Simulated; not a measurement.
# WCl (doublet): the correlation ladder, def2-TZVPP, part 2 of 2

Gaussian basis; def2-TZVPP, core rule «outside noble gas», up to 9 orbitals frozen. Earlier steps stand in the parts before.

## (6) CCSDT(Q) on UHF

in.yaml

```yaml
crystal:
  periodic: [false, false, false]
  atoms:
    - {symbol: W, position_ang: [0.000000, 0.000000, 0.000000]}
    - {symbol: Cl, position_ang: [0.000000, 0.000000, 2.233000]}
basis:
  gaussian: {orbitals: def2-TZVPP}
magnetization: {spin_polarized: true, initial_magnetization: 1}
correlation: {method: ccsdt_q, electrons: outside_noble_gas}
```

Started as:

```sh
> dft run in.yaml --threads 2 --pin off --events-out ev --progress --plain --max-ram 16896MiB --backend cuda --devices 0, --max-vram 18GiB
```

Output:

```text
Functional definition: HF
  name "HF"
  cite "Fock, Z. Phys. 61, 126 (1930) doi:10.1007/BF01340294"
  parent pbe
  exchange = exact_x
  correlation = 0
1156 factors; integrals over basis functions are off by at most 1.6e-7 eV
mean field evaluation 1: about -14305.6928 eV, gradient 1.4e1 eV
mean field evaluation 2: about -14305.8152 eV, gradient 1.4e1 eV
mean field evaluation 4: about -14307.1992 eV, gradient 2.3e0 eV
mean field evaluation 8: about -14307.3269 eV, gradient 9.0e-1 eV
mean field evaluation 16: about -14307.8531 eV, gradient 2.2e-2 eV
mean field evaluation 32: about -14309.1044 eV, gradient 1.8e-1 eV
mean field evaluation 64: about -14308.7257 eV, gradient 6.3e-1 eV
mean field evaluation 96: about -14309.0745 eV, gradient 1.5e-1 eV
mean field evaluation 128: about -14309.2829 eV, gradient 9.4e-1 eV
mean field evaluation 160: about -14307.2288 eV, gradient 6.2e-4 eV
mean field evaluation 192: about -14307.5987 eV, gradient 1.4e0 eV
mean field evaluation 224: about -14309.2477 eV, gradient 2.3e-6 eV
mean field evaluation 256: about -14308.6800 eV, gradient 7.4e-1 eV
mean field evaluation 288: about -14305.1044 eV, gradient 1.6e1 eV
mean field evaluation 320: about -14308.7059 eV, gradient 5.3e-3 eV
mean field evaluation 352: about -14308.9128 eV, gradient 6.4e-1 eV
mean field evaluation 384: about -14308.9444 eV, gradient 1.9e0 eV
mean field evaluation 416: about -14309.1057 eV, gradient 7.1e-2 eV
mean field evaluation 448: about -14309.2501 eV, gradient 4.3e-2 eV
mean field evaluation 480: about -14309.1034 eV, gradient 2.6e-1 eV
mean field evaluation 512: about -14308.6447 eV, gradient 7.1e-1 eV
mean field evaluation 544: about -14309.3104 eV, gradient 7.2e-2 eV
mean field evaluation 576: about -14309.1057 eV, gradient 2.2e-2 eV
mean field evaluation 608: about -14309.2874 eV, gradient 3.2e-1 eV
mean field evaluation 640: about -14308.0756 eV, gradient 1.3e1 eV
mean field evaluation 672: about -14309.2921 eV, gradient 1.3e0 eV
mean field evaluation 704: about -14309.2463 eV, gradient 3.0e-1 eV
mean field evaluation 736: about -14307.1237 eV, gradient 1.4e1 eV
mean field evaluation 768: about -14307.9603 eV, gradient 8.8e-1 eV
mean field evaluation 800: about -14309.2265 eV, gradient 1.1e-1 eV
mean field evaluation 832: about -14308.1717 eV, gradient 1.3e1 eV
mean field evaluation 864: about -14306.6238 eV, gradient 8.0e0 eV
mean field evaluation 896: about -14309.3079 eV, gradient 4.5e-2 eV
mean field evaluation 928: about -14309.3084 eV, gradient 4.2e-2 eV
mean field evaluation 960: about -14309.3092 eV, gradient 3.4e-2 eV
mean field evaluation 992: about -14309.3092 eV, gradient 3.3e-2 eV
mean field evaluation 1024: about -14309.2491 eV, gradient 2.0e-2 eV
mean field evaluation 1056: about -14309.2489 eV, gradient 2.7e-2 eV
mean field evaluation 1088: about -14309.2443 eV, gradient 6.4e-2 eV
mean field evaluation 1120: about -14309.2467 eV, gradient 7.4e-2 eV
mean field evaluation 1152: about -14309.2467 eV, gradient 7.5e-2 eV
mean field evaluation 1184: about -14308.6967 eV, gradient 1.6e-1 eV
mean field evaluation 1216: about -14308.9471 eV, gradient 5.2e-1 eV
mean field evaluation 1248: about -14308.1731 eV, gradient 1.7e0 eV
mean field evaluation 1280: about -14307.6950 eV, gradient 7.7e0 eV
mean field evaluation 1312: about -14308.5187 eV, gradient 5.5e-1 eV
mean field evaluation 1344: about -14308.9084 eV, gradient 5.4e-2 eV
mean field evaluation 1376: about -14308.7600 eV, gradient 9.1e-1 eV
mean field evaluation 1408: about -14308.7727 eV, gradient 1.6e0 eV
mean field evaluation 1440: about -14308.5253 eV, gradient 1.2e0 eV
mean field evaluation 1472: about -14308.6843 eV, gradient 1.6e0 eV
mean field evaluation 1504: about -14308.7754 eV, gradient 1.7e0 eV
mean field evaluation 1536: about -14308.2332 eV, gradient 1.9e0 eV
mean field evaluation 1568: about -14308.3572 eV, gradient 3.5e-1 eV
mean field evaluation 1600: about -14308.5859 eV, gradient 1.1e0 eV
mean field evaluation 1632: about -14308.7622 eV, gradient 2.3e-1 eV
mean field evaluation 1664: about -14308.1537 eV, gradient 4.5e-1 eV
mean field evaluation 1696: about -14308.5963 eV, gradient 1.3e0 eV
mean field evaluation 1728: about -14308.6310 eV, gradient 1.3e0 eV
mean field evaluation 1760: about -14308.5867 eV, gradient 1.6e0 eV
mean field evaluation 1792: about -14308.6819 eV, gradient 1.2e0 eV
mean field evaluation 1824: about -14308.0665 eV, gradient 5.7e-3 eV
mean field evaluation 1856: about -14307.9787 eV, gradient 1.1e0 eV
mean field evaluation 1888: about -14308.0683 eV, gradient 1.2e0 eV
mean field evaluation 1920: about -14308.2101 eV, gradient 1.5e0 eV
mean field evaluation 1952: about -14307.4439 eV, gradient 1.1e0 eV
mean field evaluation 1984: about -14307.8132 eV, gradient 4.3e-1 eV
mean field evaluation 2016: about -14307.6201 eV, gradient 1.3e0 eV
mean field evaluation 2048: about -14307.3231 eV, gradient 1.1e0 eV
mean field evaluation 2080: about -14307.1247 eV, gradient 1.4e1 eV
mean field evaluation 2112: about -14308.7353 eV, gradient 1.8e-2 eV
mean field evaluation 2144: about -14308.7380 eV, gradient 2.1e-1 eV
mean field evaluation 2176: about -14308.5108 eV, gradient 2.9e-4 eV
mean field evaluation 2208: about -14308.5761 eV, gradient 5.8e-2 eV
mean field evaluation 2240: about -14308.7238 eV, gradient 9.6e-1 eV
mean field evaluation 2272: about -14308.6690 eV, gradient 3.0e-1 eV
mean field evaluation 2304: about -14308.6223 eV, gradient 2.6e0 eV
mean field evaluation 2336: about -14307.9860 eV, gradient 8.5e-2 eV
mean field evaluation 2368: about -14307.9863 eV, gradient 2.9e-3 eV
mean field evaluation 2400: about -14309.1057 eV, gradient 2.9e-2 eV
mean field evaluation 2432: about -14309.0398 eV, gradient 8.4e-1 eV
mean field evaluation 2464: about -14308.7058 eV, gradient 3.9e-2 eV
mean field evaluation 2496: about -14308.7059 eV, gradient 1.2e-2 eV
mean field evaluation 2528: about -14308.5208 eV, gradient 1.0e0 eV
mean field evaluation 2560: about -14308.7862 eV, gradient 1.1e-3 eV
mean field evaluation 2592: about -14307.9376 eV, gradient 5.5e-1 eV
mean field evaluation 2624: about -14307.2280 eV, gradient 1.1e1 eV
mean field evaluation 2656: about -14305.2719 eV, gradient 1.1e1 eV
mean field evaluation 2688: about -14307.0642 eV, gradient 1.3e1 eV
mean field evaluation 2720: about -14307.1823 eV, gradient 1.7e1 eV
mean field evaluation 2752: about -14304.7197 eV, gradient 1.4e1 eV
mean field evaluation 2784: about -14306.7842 eV, gradient 1.1e1 eV
mean field evaluation 2816: about -14307.7280 eV, gradient 1.4e1 eV
mean field evaluation 2848: about -14305.4501 eV, gradient 1.2e1 eV
mean field evaluation 2880: about -14307.1270 eV, gradient 1.0e1 eV
mean field evaluation 2912: about -14307.7561 eV, gradient 1.8e1 eV
mean field evaluation 2944: about -14305.0247 eV, gradient 1.3e1 eV
mean field evaluation 2976: about -14305.2783 eV, gradient 1.5e1 eV
mean field evaluation 3008: about -14308.5460 eV, gradient 9.2e-1 eV
mean field evaluation 3040: about -14307.9846 eV, gradient 9.4e-1 eV
mean field -14309.31069449 eV, -525.8574688235 hartree, gradient 2.6e-6 eV, S^2 2.629522; 59 other end points of the search recorded, 0 dependent functions left out
determinant -14309.31069449 eV, -525.8574688235 hartree, with singles and doubles -14318.43231589 eV, -526.1926822270 hartree
determinant -14309.25019367 eV, -525.8552454593 hartree, with singles and doubles -14318.38299279 eV, -526.1908696364 hartree
determinant -14309.24767469 eV, -525.8551528883 hartree, with singles and doubles -14318.38804910 eV, -526.1910554523 hartree
determinant -14309.10579592 eV, -525.8499389399 hartree, with singles and doubles -14318.11288004 eV, -526.1809431761 hartree
determinant -14308.90841674 eV, -525.8426853887 hartree, with singles and doubles -14318.13728899 eV, -526.1818401882 hartree
determinant -14308.78615153 eV, -525.8381922251 hartree, with singles and doubles -14318.00240092 eV, -526.1768831431 hartree
determinant -14308.77654559 eV, -525.8378392133 hartree, with singles and doubles -14318.10595086 eV, -526.1806885332 hartree
determinant -14308.76644807 eV, -525.8374681362 hartree, with singles and doubles -14317.75504079 eV, -526.1677928261 hartree
determinant -14308.73898859 eV, -525.8364590189 hartree, with singles and doubles -14318.03418623 eV, -526.1780512320 hartree
determinant -14308.73526997 eV, -525.8363223622 hartree, with singles and doubles -14318.05412822 eV, -526.1787840865 hartree
determinant -14308.70920155 eV, -525.8353643656 hartree, with singles and doubles -14318.12927334 eV, -526.1815456187 hartree
determinant -14308.70591337 eV, -525.8352435272 hartree, with singles and doubles -14318.00646140 eV, -526.1770323631 hartree
determinant -14308.66975520 eV, -525.8339147388 hartree, with singles and doubles -14318.00890470 eV, -526.1771221528 hartree
determinant -14308.64118488 eV, -525.8328647991 hartree, with singles and doubles -14318.17310603 eV, -526.1831564402 hartree
determinant -14308.62786798 eV, -525.8323754119 hartree, with singles and doubles -14318.03696450 eV, -526.1781533313 hartree
determinant -14308.60993183 eV, -525.8317162707 hartree, with singles and doubles -14318.00789347 eV, -526.1770849906 hartree
determinant -14308.57638147 eV, -525.8304833175 hartree, with singles and doubles -14317.93366164 eV, -526.1743570212 hartree
determinant -14308.52948606 eV, -525.8287599432 hartree, with singles and doubles -14317.97103945 eV, -526.1757306304 hartree
determinant -14308.51080150 eV, -525.8280732982 hartree, with singles and doubles -14317.91202985 eV, -526.1735620677 hartree
determinant -14308.43790686 eV, -525.8253944696 hartree, with singles and doubles -14317.52893170 eV, -526.1594834702 hartree
determinant -14308.24862077 eV, -525.8184383339 hartree, with singles and doubles -14317.47274840 eV, -526.1574187721 hartree
determinant -14308.20580050 eV, -525.8168647183 hartree, with singles and doubles -14317.50420857 eV, -526.1585749119 hartree
determinant -14308.19216034 eV, -525.8163634515 hartree, with singles and doubles -14317.65195845 eV, -526.1640046201 hartree
determinant -14308.18220691 eV, -525.8159976696 hartree, with singles and doubles -14317.53656081 eV, -526.1597638350 hartree
determinant -14308.06655008 eV, -525.8117473598 hartree, with singles and doubles -14317.46147657 eV, -526.1570045401 hartree
determinant -14307.98630321 eV, -525.8087983414 hartree, with singles and doubles -14317.13231159 eV, -526.1449079501 hartree
determinant -14307.97819084 eV, -525.8085002176 hartree, with singles and doubles -14317.06899476 eV, -526.1425810995 hartree
determinant -14307.86845504 eV, -525.8044675012 hartree, with singles and doubles -14317.21691692 eV, -526.1480171386 hartree
determinant -14307.85503296 eV, -525.8039742487 hartree, with singles and doubles -14317.02321856 eV, -526.1408988553 hartree
determinant -14307.80398007 eV, -525.8020980899 hartree, with singles and doubles -14316.93613882 eV, -526.1376987338 hartree
determinant -14309.31069449 eV, -525.8574688235 hartree, with singles and doubles -14318.58174800 eV, -526.1981737558 hartree
determinant -14309.25019367 eV, -525.8552454593 hartree, with singles and doubles -14318.55156852 eV, -526.1970646804 hartree
determinant -14309.24767469 eV, -525.8551528883 hartree, with singles and doubles -14318.55225213 eV, -526.1970898026 hartree
determinant -14309.10579592 eV, -525.8499389399 hartree, with singles and doubles -14318.18710629 eV, -526.1836709404 hartree
determinant -14308.90841674 eV, -525.8426853887 hartree, with singles and doubles -14318.19309503 eV, -526.1838910226 hartree
determinant -14308.78615153 eV, -525.8381922251 hartree, with singles and doubles -14318.01228290 eV, -526.1772462995 hartree
determinant -14308.77654559 eV, -525.8378392133 hartree, with singles and doubles -14318.16384706 eV, -526.1828161793 hartree
determinant -14308.73898859 eV, -525.8364590189 hartree, with singles and doubles -14318.51903532 eV, -526.1958691073 hartree
determinant -14308.73526997 eV, -525.8363223622 hartree, with singles and doubles -14318.40868209 eV, -526.1918137009 hartree
determinant -14308.70920155 eV, -525.8353643656 hartree, with singles and doubles -14318.40070963 eV, -526.1915207182 hartree
determinant -14308.70591337 eV, -525.8352435272 hartree, with singles and doubles -14318.01986520 eV, -526.1775249437 hartree
determinant -14308.66975520 eV, -525.8339147388 hartree, with singles and doubles -14318.05051520 eV, -526.1786513104 hartree
determinant -14308.64118488 eV, -525.8328647991 hartree, with singles and doubles -14318.20408635 eV, -526.1842949460 hartree
determinant -14308.62786798 eV, -525.8323754119 hartree, with singles and doubles -14318.06551575 eV, -526.1792025703 hartree
determinant -14308.60993183 eV, -525.8317162707 hartree, with singles and doubles -14318.02550959 eV, -526.1777323713 hartree
determinant -14308.57638147 eV, -525.8304833175 hartree, with singles and doubles -14318.47020706 eV, -526.1940747018 hartree
determinant -14308.52948606 eV, -525.8287599432 hartree, with singles and doubles -14317.96243412 eV, -526.1754143902 hartree
determinant -14308.51080150 eV, -525.8280732982 hartree, with singles and doubles -14318.49965163 eV, -526.1951567698 hartree
determinant -14308.76644807 eV, -525.8374681362 hartree, with singles and doubles -14317.70003630 eV, -526.1657714482 hartree
determinant -14308.43790686 eV, -525.8253944696 hartree, with singles and doubles -14317.47575768 eV, -526.1575293612 hartree
determinant -14308.24862077 eV, -525.8184383339 hartree, with singles and doubles -14317.42026672 eV, -526.1554901058 hartree
determinant -14308.20580050 eV, -525.8168647183 hartree, with singles and doubles -14317.44850815 eV, -526.1565279594 hartree
determinant -14308.19216034 eV, -525.8163634515 hartree, with singles and doubles -14317.57462020 eV, -526.1611624918 hartree
determinant -14308.18220691 eV, -525.8159976696 hartree, with singles and doubles -14317.47834643 eV, -526.1576244959 hartree
determinant -14308.06655008 eV, -525.8117473598 hartree, with singles and doubles -14317.40587271 eV, -526.1549611357 hartree
determinant -14307.98630321 eV, -525.8087983414 hartree, with singles and doubles -14317.07163979 eV, -526.1426783026 hartree
determinant -14307.97819084 eV, -525.8085002176 hartree, with singles and doubles -14317.01002707 eV, -526.1404140768 hartree
determinant -14307.86845504 eV, -525.8044675012 hartree, with singles and doubles -14317.15338946 eV, -526.1456825474 hartree
determinant -14307.85503296 eV, -525.8039742487 hartree, with singles and doubles -14316.96608050 eV, -526.1387990702 hartree
determinant -14307.80398007 eV, -525.8020980899 hartree, with singles and doubles -14316.86648801 eV, -526.1351391137 hartree
9 core orbitals not correlated: weight in the atoms' cores, before any rotation towards them, 0.997 or more for the frozen orbitals, at most 0.002 for the correlated occupied ones
[... 1 line left out ...]
second order -8.24348583 eV of doubles, -0.00000000 eV of singles
[... 374 lines left out ...]
the amplitudes didn't converge, or were refused; trying again from the screening CCSD amplitudes
[... 352 lines left out ...]
Error: not converged in 300 cycles: update norm 2.160e-4, energy change 2.210e-3 eV, smallest ratio of the change in the update to the step in singles and doubles: 4.0e-4
```

Run time: 10 min. Hardware: 1 × H100 (card shared with other runs) with 2 threads of AMD EPYC 7R13, shared host; peak host memory 1.8 GiB.

The run did not converge; it gives no energy for the table.

## (7) The ladder

No level here is safe as a reference; RCCSD(T) serves as a yardstick only. Rows without a time come out of other runs: HF, MP2 and CCSD of CCSD(T), CCSDT of CCSDT(Q).

Differences are taken before rounding.

| method | energy from the lowest RHF (kJ/mol) | from RCCSD(T) (kJ/mol) | time |
| --- | --- | --- | --- |
| RHF | 0.0 | +980.1 |  |
| UHF | -135.3 | +844.8 | 25 s |
| RMP2 | -854.1 | +126.0 |  |
| UMP2 | -924.9 | +55.2 |  |
| RCCSD | -925.5 | +54.5 |  |
| UCCSD | -1026.9 | -46.9 |  |
| RCCSD(T) | -980.1 | 0 | 2.4 min (GPU) |
| UCCSD(T) | -1111.8 | -131.7 | 3.1 min (GPU) |

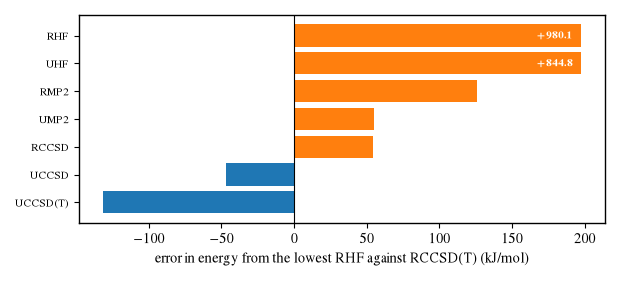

Deviations from RCCSD(T), method by method. Bars with a number in them are cut short.

Some runs used a GPU and others CPU threads alone; cost is compared among the CPU runs only.

The program flags UCCSD(T) as in doubt (see the logs), so those rows may rest on another solution; read them beside their warnings.

## (8) Outcome

What follows sums up all 2 parts.

```
                     quantity          value
RCCSD(T) below the RHF energy    -10.1578 eV
           RMP2 from RCCSD(T)  +126.0 kJ/mol
           UMP2 from RCCSD(T)   +55.2 kJ/mol
          RCCSD from RCCSD(T)   +54.5 kJ/mol
       UCCSD(T) from RCCSD(T)  -131.7 kJ/mol
                T1 diagnostic          0.068
```

UCCSD(T) lands -131.7 kJ/mol from the yardstick (13.4 % of the correlation energy). Coupled cluster took another determinant than the lowest Hartree-Fock one. Warnings: spin contamination; coupled cluster took another determinant than the lowest; large T1 diagnostic.
